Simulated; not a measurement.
# Electronic density of states of ZrSnTe

ZrSnTe in the tetragonal space group P4/nmm, a = 4.097 Å and c = 8.786 Å. An LDA calculation by the program (a plane-wave cutoff of 420 eV and 10 × 10 × 6 k-points); the density of states was taken on 14 × 14 × 6 k-points. Zero is the Fermi level.

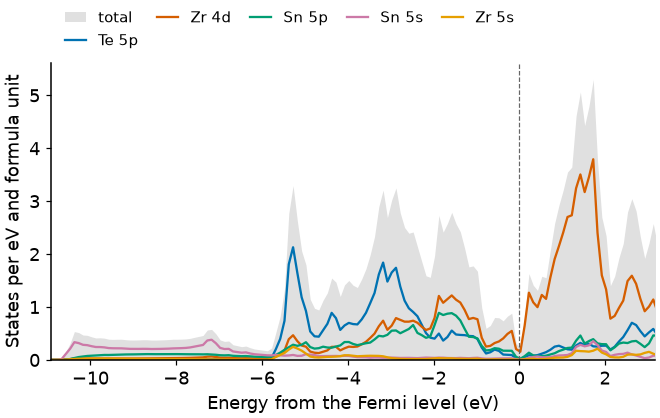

At the Fermi level the density of states is 0.24 states per eV and formula unit, mainly Zr 4d (73 %) with Sn 5p (12 %). That is read off the smoothed curve; the run's unsmoothed value, 0.20, hangs more on the mesh. The Fermi level lies at a dip of the curve, which within 1.5 eV rises to 2.6 below and 5.1 above. The tallest filled peak in the plot stands near −5.3 eV and is mainly Te 5p (62 %) with Zr 4d (14 %) and Sn 5p (10 %).

The run has no spin–orbit coupling, which matters for Te and Sn. The structure is taken as given: this run doesn't tell whether it is the form that the compound takes at room conditions.

The run (SCF and DOS, LDA, ZrSnTe, 6 atoms, k-mesh 10×10×6, cutoff 420 eV, dense mesh 14×14×6) took 22 s on 4 threads of Intel Xeon Platinum 8375C at 2.90GHz (Ice Lake), shared host.
